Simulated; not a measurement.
# Run report: Ta₃N₅, single-point calculation (part 1 of 2)

System: Ta₃N₅ (16 atoms in the cell).
Method: DFT, PBE0, plane waves, PAW, no spin polarisation.

The structure derives from an entry of the Crystallography Open Database. The geometry comes from this level: r2SCAN. Figures and captions count atoms from 1; the log counts them from 0 in places.

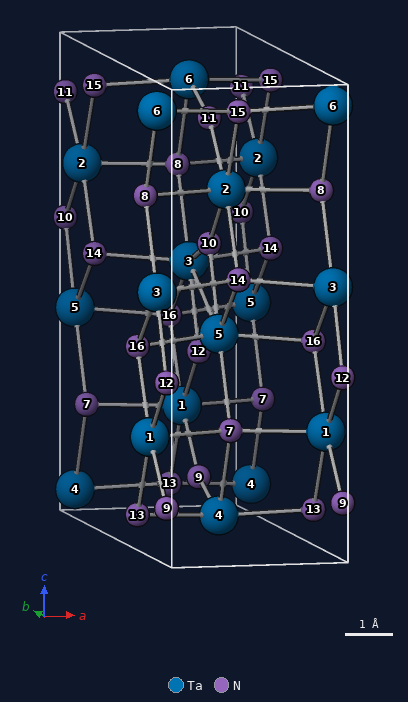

Figure 1. The structure as given in the input (ball-and-stick view of the cell 2 times as large as that of the calculation, set on its symmetry axes, seen slightly off an axis; atoms are numbered from 1 in the order of the input).

### Key numbers

| quantity | value |
| --- | --- |
| outcome | converged |
| space group (tolerance 0.01 Å) | Cmcm (63) |
| electrons treated | 128 |
| free energy | −63439.3971 eV |
| Fermi energy | 10.913 eV |
| gap on the k-point mesh | 3.00 eV |
| pressure | −1.43 GPa |
| largest force (length of the vector) | 0.133 eV/Å |
| hardware | 8 threads of AMD EPYC (Zen 5), 32 GiB of memory available, shared host |
| wall time | 62 s (CPU time 7.1 min) |
| peak memory | 4.4 GiB |

Warnings of the run: the exchange loop's threshold is looser than advised for the stress; the SCF threshold is looser than advised for the printed stress. Spin–orbit coupling is left out, which matters for Ta.

### The input
```yaml
crystal:
  lattice:
    - [1.9361813757, -5.1301630488, 0.0]
    - [1.9361813757, 5.1301630488, 0.0]
    - [0.0, 0.0, 10.2972280424]
  atoms:
    - { symbol: Ta, position: [0.8032532823, 0.1967467177, 0.25] }
    - { symbol: Ta, position: [0.1967467177, 0.8032532823, 0.75] }
    - { symbol: Ta, position: [0.8666648794, 0.1333351206, 0.5599947407] }
    - { symbol: Ta, position: [0.1333351206, 0.8666648794, 0.0599947407] }
    - { symbol: Ta, position: [0.1333351206, 0.8666648794, 0.4400052593] }
    - { symbol: Ta, position: [0.8666648794, 0.1333351206, 0.9400052593] }
    - { symbol: "N", position: [0.2369586185, 0.7630413815, 0.25] }
    - { symbol: "N", position: [0.7630413815, 0.2369586185, 0.75] }
    - { symbol: "N", position: [0.9530138641, 0.0469861359, 0.1187350852] }
    - { symbol: "N", position: [0.0469861359, 0.9530138641, 0.6187350852] }
    - { symbol: "N", position: [0.0469861359, 0.9530138641, 0.8812649148] }
    - { symbol: "N", position: [0.9530138641, 0.0469861359, 0.3812649148] }
    - { symbol: "N", position: [0.6920968299, 0.3079031701, 0.0740770242] }
    - { symbol: "N", position: [0.3079031701, 0.6920968299, 0.5740770242] }
    - { symbol: "N", position: [0.3079031701, 0.6920968299, 0.9259229758] }
    - { symbol: "N", position: [0.6920968299, 0.3079031701, 0.4259229758] }
kpoints:
  mp_grid: { grid: [4, 4, 2] }
  band_path:
    path:
      - [0.0, 0.0, 0.0]
      - [-0.5, 0.5, 0.0]
      - [-0.2856098176, 0.7143901824, 0.0]
      - [0.2856098176, 0.2856098176, 0.0]
      - [0.0, 0.0, 0.5]
      - [0.2856098176, 0.2856098176, 0.5]
      - [-0.2856098176, 0.7143901824, 0.5]
      - [-0.5, 0.5, 0.5]
      - [0.0, 0.5, 0.0]
      - [0.140625, 0.140625, 0.0]
      - [-0.3, 0.3, 0.0]
    npoints: 1
hamiltonian:
  xc: pbe0
scf:
  occupations: { method: fixed }
  n_extra_bands: 8
output:
  forces: true
  stress: true
  eigenvalues: true
```

Run as:
```bash
dft run input.yaml --threads 8 --pin off --max-ram 20275MiB --backend cpu --events-out ev --progress --plain --runs-dir out
```

### Log
```
Warning: output.stress: scf.convergence.dr2_threshold = 1e-7 eV (the SCF's general default) is looser than the 1.6e-9 eV advised for a printed stress (1e-10 eV for each atom of the cell: 16). What an SCF threshold leaves in a stress goes as its square root, and in the free energy as the threshold itself, and one threshold admits the most on a small cell: of the crystals measured, under no hybrid functional and no lock of the moments, on runs that ended without the residual-converged pass, on stresses that held no estimate of that error, the worst erred by over 100 MPa in a component at 1e-7 eV an atom and by under 5 at 1e-10. Set scf.convergence.dr2_threshold to 1.6e-9 eV or tighter. The threshold is an SCF's pass mark: one that does not reach it within its budget of iterations ends unconverged, or closes short of it on a stop that the run arms, and scf.convergence.dr2_threshold's page says what that costs each kind of run
Warning: output.stress: scf.exx.energy_threshold = 1e-6 eV is looser than the 1.6e-7 eV advised for a stress under a hybrid functional (1e-8 eV for each atom of the cell: 16). Every SCF of the exchange loop can meet its threshold on dr2 while the loop round them stops early: no threshold on dr2 bounds what that leaves in the stress. Set scf.exx.energy_threshold to 1.6e-7 eV or tighter. The threshold is the loop's pass mark: a loop that does not reach it within its budget of cycles ends unconverged, and scf.exx.energy_threshold's page has the law
scf.n_extra_bands = 8 over 64 filled bands (N_el = 128.0): the run solves 72 bands
Engine: dft, x86_64-unknown-linux-gnu
Pseudopotentials: kind: paw
Pseudopotential: Ta, paw, valence charge 13, recommended cutoff 420 eV (normal), Ta.paw
Pseudopotential: N, paw, valence charge 5, recommended cutoff 420 eV (normal), N.paw
Functional definition: PBE0
  parameter a = 0.25
  parameter kappa = 0.804
  parameter beta = 0.06672455060314922
  exchange = (1 - a)*pbe_x(kappa = kappa, mu = beta*pi^2/3) + a*exact_x
  correlation = pbe_c(beta = beta)
davidson cushion auto → on  (no smearing: the cushion is to keep the highest requested band from converging to the state above it; pin scf.eigensolver.cushion to override)
Crystal: 16 atoms, lattice volume = 204.563 Å³
Basis set: ecut = 420 eV, 4005 PW (Γ), exchange–correlation on 80×80×144 points (8 copies of the dense FFT grid, shifted against one another)
Bands: 72, of which v1, the nominal top of the filled ones, is band 64 counted from 1 (63 counted from 0)
Symmetry: 8 space group operations
Space group: Cmcm (ITA 63), of the structure as read, at distance tolerance 5.9e-5 Å
k-points: 14 of 32
Non-local potential: Ta, projectors of the file, l = 0: 3, l = 1: 2, l = 2: 2, l = 3: 1
Non-local potential: N, projectors of the file, l = 0: 2, l = 1: 2, l = 2: 1
PAW form: soft (Blöchl's): semilocal exchange-correlation on the pseudo side does not see the compensation charge
PAW frozen core: Ta, regenerated for the run's functional, and the local potential with it (the file was generated under x = pbe(κ = 0.804, μ = 0.2195149727645171), c = pbe(β = 0.06672455060314922))
PAW frozen core: N, regenerated for the run's functional, and the local potential with it (the file was generated under x = pbe(κ = 0.804, μ = 0.2195149727645171), c = pbe(β = 0.06672455060314922))
PAW one-centre angular grid: Ta, 590 points (default); XC on 64 Gauss nodes
PAW one-centre angular grid: N, 110 points (default); XC on 64 Gauss nodes
Initial density: superposition of atomic densities (neutral atoms: chi_scale 0, normalization atom), corrected by the library's trained network
Initial wavefunctions: pseudopotential atomic-orbital guess
Functional: x = pbe(κ = 0.804, μ = 0.2195149727645171), c = pbe(β = 0.06672455060314922), warm-up for x = 0.75 pbe(κ = 0.804, μ = 0.2195149727645171) + 0.25 exact, c = pbe(β = 0.06672455060314922)
SCF iter   1: F=—  HF=-63450.162380 eV  |F-HF|=—  |Δ(HF+E_count)|=         —  Δρ=1.13e-2  dr2=3.01e-1  ethr=1.77e-3  ⟨swp⟩=5.2  Hψ=4439  notcnv=0
preconditioner: auto → none  [insulator: Δε(μ)=1.498 eV  Ē_g=8.707 eV  n_scr=56 (ndim 8)  ℏωp=23.2 eV  f_vac=0.061]
SCF iter   2: F=—  HF=-63450.147171 eV  |F-HF|=—  |Δ(HF+E_count)|=   1.52e-2  Δρ=1.05e-2  dr2=2.36e-1  ethr=2.35e-4  ⟨swp⟩=4.1  Hψ=3002  notcnv=0  defer=1
iter 3 solved again at ethr=5.05e-6 eV; its pass at ethr=1.85e-4 eV (dr2=6.46e-3 eV) is discarded
SCF iter   3: F=—  HF=-63450.097626 eV  |F-HF|=—  |Δ(HF+E_count)|=   4.95e-2  Δρ=2.54e-3  dr2=6.70e-3  ethr=5.05e-6  ⟨swp⟩=3.1  Hψ=5261  notcnv=0
SCF iter   4: F=—  HF=-63450.099192 eV  |F-HF|=—  |Δ(HF+E_count)|=   1.57e-3  Δρ=1.68e-3  dr2=6.55e-3  ethr=5.05e-6  ⟨swp⟩=3.9  Hψ=2886  notcnv=0
SCF iter   5: F=-63450.098365 eV  HF=-63450.098258 eV  |F-HF|=1.07e-4  |Δ(HF+E_count)|=   9.33e-4  Δρ=4.26e-4  dr2=1.22e-4  ethr=5.05e-6  ⟨swp⟩=3.1  Hψ=2530  notcnv=0
SCF 1 stopped early in 5 iterations: F = -63450.098365 eV  dr2 = 1.22e-4
  greatest PAW one-centre occupation: 0.998 electrons in one spin orbital (limit 2), on the Ta atom at site 4 (counted from 0), in its partial waves of l = 0
Initial density: handed on by an earlier stage of this run
Initial wavefunctions: those handed on with the density
Functional: x = 0.75 pbe(κ = 0.804, μ = 0.2195149727645171) + 0.25 exact, c = pbe(β = 0.06672455060314922)
Frozen-core exchange: fock
SCF iter   1: F=—  HF=-63439.428261 eV  |F-HF|=—  |Δ(HF+E_count)|=         —  Δρ=1.09e-2  dr2=3.56e-1  ethr=9.56e-7  ⟨swp⟩=7.9  Hψ=5955  notcnv=0
preconditioner: auto → none  [insulator: Δε(μ)=3.148 eV  Ē_g=11.195 eV  n_scr=56 (ndim 8)  ℏωp=23.2 eV  f_vac=0.061]
SCF iter   2: F=—  HF=-63439.315679 eV  |F-HF|=—  |Δ(HF+E_count)|=   1.13e-1  Δρ=6.78e-3  dr2=6.57e-2  ethr=9.56e-7  ⟨swp⟩=6.0  Hψ=4997  notcnv=0
SCF iter   3: F=—  HF=-63439.394830 eV  |F-HF|=—  |Δ(HF+E_count)|=   7.92e-2  Δρ=3.35e-3  dr2=2.13e-2  ethr=9.56e-7  ⟨swp⟩=5.0  Hψ=4047  notcnv=0
SCF iter   4: F=—  HF=-63439.387646 eV  |F-HF|=—  |Δ(HF+E_count)|=   7.18e-3  Δρ=1.16e-3  dr2=2.73e-3  ethr=9.56e-7  ⟨swp⟩=4.0  Hψ=3643  notcnv=0
SCF iter   5: F=—  HF=-63439.399186 eV  |F-HF|=—  |Δ(HF+E_count)|=   1.15e-2  Δρ=1.45e-3  dr2=5.32e-3  ethr=9.51e-7  ⟨swp⟩=4.0  Hψ=3148  notcnv=0
SCF iter   6: F=—  HF=-63439.397686 eV  |F-HF|=—  |Δ(HF+E_count)|=   1.50e-3  Δρ=3.29e-4  dr2=3.59e-4  ethr=9.51e-7  ⟨swp⟩=4.0  Hψ=3161  notcnv=0
SCF iter   7: F=—  HF=-63439.397623 eV  |F-HF|=—  |Δ(HF+E_count)|=   6.24e-5  Δρ=1.41e-4  dr2=1.09e-4  ethr=2.19e-7  ⟨swp⟩=3.8  Hψ=2817  notcnv=0
SCF iter   8: F=—  HF=-63439.398141 eV  |F-HF|=—  |Δ(HF+E_count)|=   5.17e-4  Δρ=2.27e-4  dr2=1.30e-4  ethr=3.87e-8  ⟨swp⟩=4.8  Hψ=2913  notcnv=0
SCF iter   9: F=-63439.398099 eV  HF=-63439.398104 eV  |F-HF|=5.06e-6  |Δ(HF+E_count)|=   3.64e-5  Δρ=5.18e-5  dr2=8.21e-6  ethr=3.87e-8  ⟨swp⟩=3.1  Hψ=2846  notcnv=0
SCF 2 stopped early in 9 iterations: F = -63439.398099 eV  dr2 = 8.21e-6
  Residual-converged pass: ⟨swp⟩=4.2  Hψ=3516  notcnv=0  max |occ|·‖R‖ = 6.4e-6 eV (tolerance 6.7e-6 eV)  dr2=7.96e-6  dr2_onsite=3.05e-7  max |Δocc| = 0.0e0
  greatest PAW one-centre occupation: 0.997 electrons in one spin orbital (limit 2), on the Ta atom at site 5 (counted from 0), in its partial waves of l = 0
hybrid outer 1: dexx = +1.275e-1 eV, tail = 1.40e-4 eV
Frozen-core exchange: fock
SCF iter   1: F=—  HF=-63439.397069 eV  |F-HF|=—  |Δ(HF+E_count)|=         —  Δρ=7.96e-5  dr2=1.31e-5  ethr=5.47e-7  ⟨swp⟩=3.4  Hψ=2524  notcnv=0
preconditioner: auto → none  [insulator: Δε(μ)=2.996 eV  Ē_g=11.051 eV  n_scr=56 (ndim 8)  ℏωp=23.2 eV  f_vac=0.061]
SCF iter   2: F=—  HF=-63439.397067 eV  |F-HF|=—  |Δ(HF+E_count)|=   1.90e-6  Δρ=3.02e-5  dr2=1.54e-6  ethr=7.29e-9  ⟨swp⟩=4.0  Hψ=3337  notcnv=0
SCF iter   3: F=—  HF=-63439.397072 eV  |F-HF|=—  |Δ(HF+E_count)|=   4.59e-6  Δρ=1.53e-5  dr2=6.86e-7  ethr=4.88e-10  ⟨swp⟩=5.5  Hψ=3555  notcnv=0  defer=1
SCF iter   4: F=—  HF=-63439.397071 eV  |F-HF|=—  |Δ(HF+E_count)|=   1.43e-7  Δρ=6.78e-6  dr2=1.43e-7  ethr=4.68e-10  ⟨swp⟩=3.8  Hψ=2830  notcnv=0
SCF iter   5: F=—  HF=-63439.397072 eV  |F-HF|=—  |Δ(HF+E_count)|=   2.71e-7  Δρ=3.30e-6  dr2=2.27e-8  ethr=7.95e-11  ⟨swp⟩=5.9  Hψ=2949  notcnv=0  defer=2
SCF iter   6: F=—  HF=-63439.397072 eV  |F-HF|=—  |Δ(HF+E_count)|=   4.94e-9  Δρ=1.08e-6  dr2=6.87e-9  ethr=1.40e-11  ⟨swp⟩=3.0  Hψ=2434  notcnv=0
SCF iter   7: F=-63439.397072 eV  HF=-63439.397072 eV  |F-HF|=3.03e-9  |Δ(HF+E_count)|=   3.76e-8  Δρ=1.21e-6  dr2=4.51e-9  ethr=3.48e-12 (applied; sched 1.25e-12)  ⟨swp⟩=6.7  Hψ=3486  notcnv=0  defer=1
SCF 3 converged in 7 iterations: F = -63439.397072 eV  dr2 = 4.51e-9
  Residual-converged pass: ⟨swp⟩=2.1  Hψ=2116  notcnv=0  max |occ|·‖R‖ = 1.2e-6 eV (tolerance 1.3e-6 eV)  dr2=4.51e-9  dr2_onsite=9.06e-11  max |Δocc| = 0.0e0
```

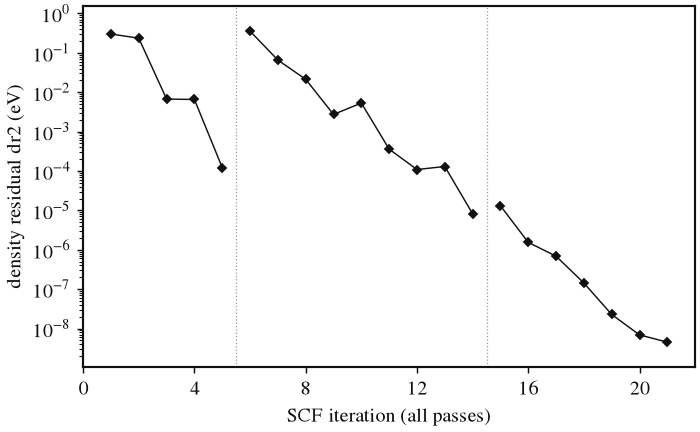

Figure 2. Convergence of the self-consistent field: density residual dr2 against the SCF iteration. The run starts with a semilocal functional; after that each stretch between dotted lines is one SCF of the hybrid functional between two exact rebuilds of the exchange operator by the outer loop. Early passes are stopped at a loose threshold. The passes take 5, 9 and 7 iterations.
